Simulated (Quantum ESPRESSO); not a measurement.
# How the atoms sit in Cs₂SnI₆

Cs₂SnI₆, cubic, space group Fm3̄m (No. 225), a = 11.626 Å. Cell and atoms were relaxed with PBE with D3(BJ) dispersion in Quantum ESPRESSO.

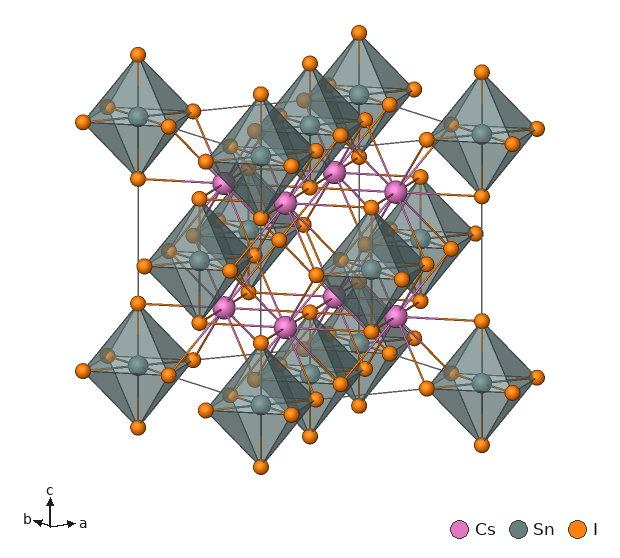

The Sn atoms sit inside the shaded polyhedra. The frame is the conventional cell. Atoms beyond the cell are drawn where they complete the neighbours of those inside.

Around each Cs lie twelve I, at the corners of a regular cuboctahedron, 4.11 Å away. Each Sn has six I neighbours, 2.90 Å away, at the corners of a regular octahedron. The CsI₁₂ cuboctahedra share faces and corners with one another. No two SnI₆ octahedra have an atom in common. Each I is bound to four Cs and one Sn. Taken together, the bonds run through the whole crystal in three dimensions.

The conventional cell holds 4 formula units in 1571.5 Å³, which makes a density of 4.84 g/cm³.

Cost of the run (Quantum ESPRESSO's pw.x, cell relaxation, PBE-D3(BJ), Cs2SnI6, 9 atoms, k-mesh 4×4×4, cutoff 544.2 eV): 6.1 min of wall time on 4 MPI ranks of Arm Neoverse V1, shared host.

[This study's Quantum ESPRESSO runs used version 7.5.]
